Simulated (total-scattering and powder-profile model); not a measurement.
# Distances between atoms in MgI₂: the function G(r)

MgI₂ (space group P3̄m1, No. 164), a = 4.140 Å and c = 6.880 Å. The reduced pair distribution function G(r) below was computed from this structure for X-rays, with data up to Q = 27 Å⁻¹.

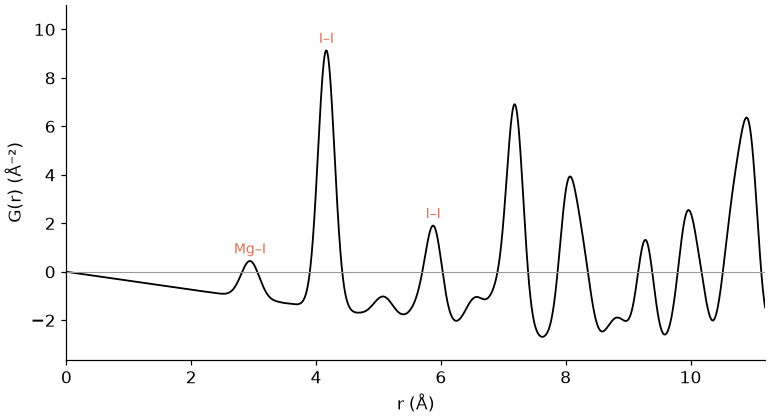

Mg–I pairs make the first peak, at 2.94 Å. In the structure Mg has six I neighbours at 2.94 Å. Next come I–I pairs at 4.14 to 4.19 Å and Mg–Mg pairs at 4.14 Å. With X-rays a pair counts by the product of its electrons: I–I weighs 20 times as much as Mg–Mg. Below the first distance there are no pairs, so G(r) falls along −4πρ₀r, here with ρ₀ = 0.029 atoms/Å³.

```
 pair  distance (Å)  neighbours per first atom
 Mg–I          2.94                          6
  I–I  4.14 to 4.19                         12
Mg–Mg          4.14                          6
 Mg–I          5.08                          6
 Mg–I          5.69                          6
  I–I          5.89                          6
```
